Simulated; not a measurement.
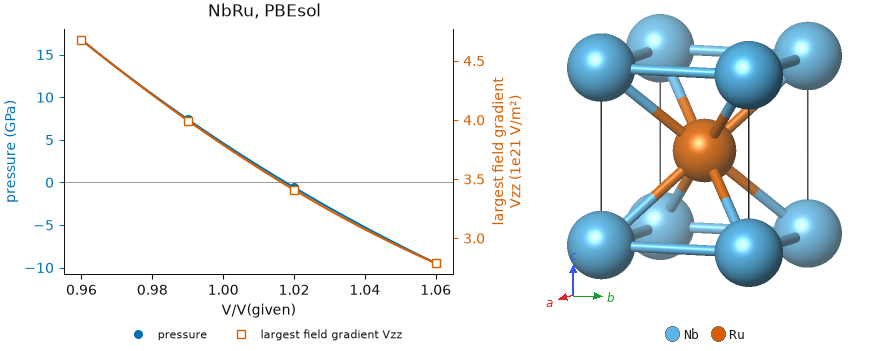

The plot gives the computed pressure and largest field gradient Vzz against V/V(given) for NbRu, space group P4/mmm (No. 123). The conventional cell is drawn beside the plot.

Cell as given: a = 3.000 Å, b = 3.000 Å, c = 3.380 Å, α = 90.00°, β = 90.00°, γ = 90.00°; 2 atoms.

Calculation: periodic Kohn-Sham DFT of a crystal at fixed atoms, scaled to the stated factor times the given cell; pressure positive in compression. Level: PBEsol.

- method: all-electron PAW
- relativity: scalar
- k mesh: 11×11×10
- occupations: Fermi–Dirac
- smearing width: 0.05 eV
- nucleus: Gaussian

V(given) is 15.21 Å³/atom.

How does the pressure vary with V/V(given)?

Answer. It falls from 16.7 GPa at V/V(given) 0.96 to −9.5 GPa at 1.06, and changes sign near 1.02.

Read off the course of the largest field gradient Vzz.

Answer. It falls from 4.677 1e21 V/m² at V/V(given) 0.96 to 2.788 1e21 V/m² at 1.06.

Note: field gradient without spin-orbit coupling on heavy atoms; no gap: field gradients move with the k mesh; shape and atomic fractions are frozen while scaling, which makes layered, chain and framework solids too stiff.

Time and hardware: 4 timed runs behind this (inputs of 2 atoms) took 20 to 22 s of wall time each, on one thread of Arm Neoverse V1. Launch command: `dft run input.yaml --threads 1 --pin off --max-ram 3072MiB --backend cpu --events-out ev --progress --plain --runs-dir out`. The hosts were shared with other jobs. The program was a development build.
